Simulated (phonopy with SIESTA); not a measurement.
# Vibrational modes of TiH₂

TiH₂ in the tetragonal space group I4/mmm, with a = 3.099 Å and c = 4.278 Å. The arrows show how the atoms move in two of the vibrations at the zone centre; half a period later all arrows turn round. Modes computed with LDA in SIESTA and phonopy by finite displacements in a 1 × 1 × 1 supercell (18 × 18 × 18 k-points for the unit cell).

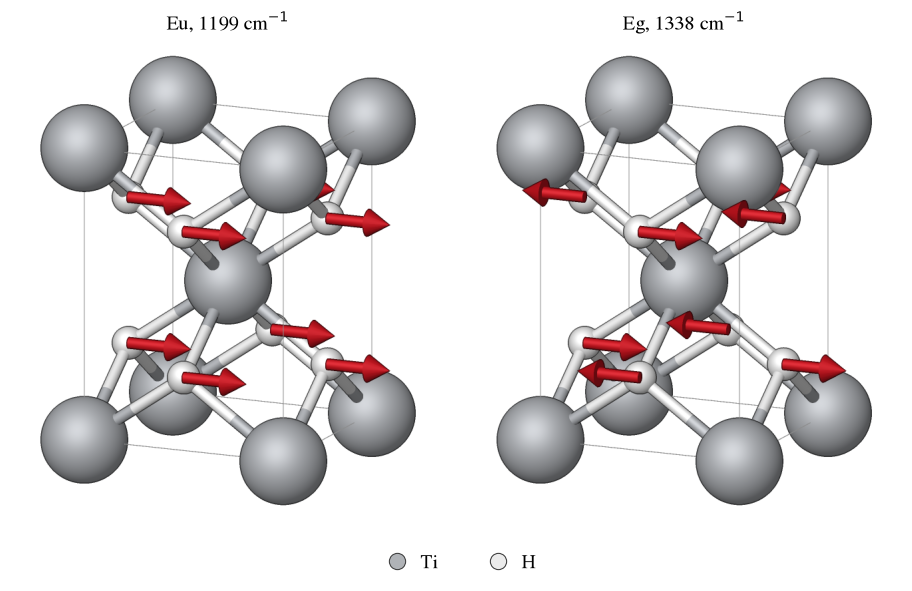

The Eu mode at 1199 cm⁻¹ is twofold, so the motion can also point elsewhere; in it H has 96 % of the kinetic energy. The Eg mode at 1338 cm⁻¹ is twofold, so the motion can also point elsewhere; in it the Ti atom stays at rest and the H atoms move.

Run time: 81 s on 4 threads of Arm Neoverse V1, shared host (SIESTA, forces on displaced supercells, LDA, TiH2, 3 atoms, k-mesh 18×18×18, basis DZP, supercell 1×1×1).
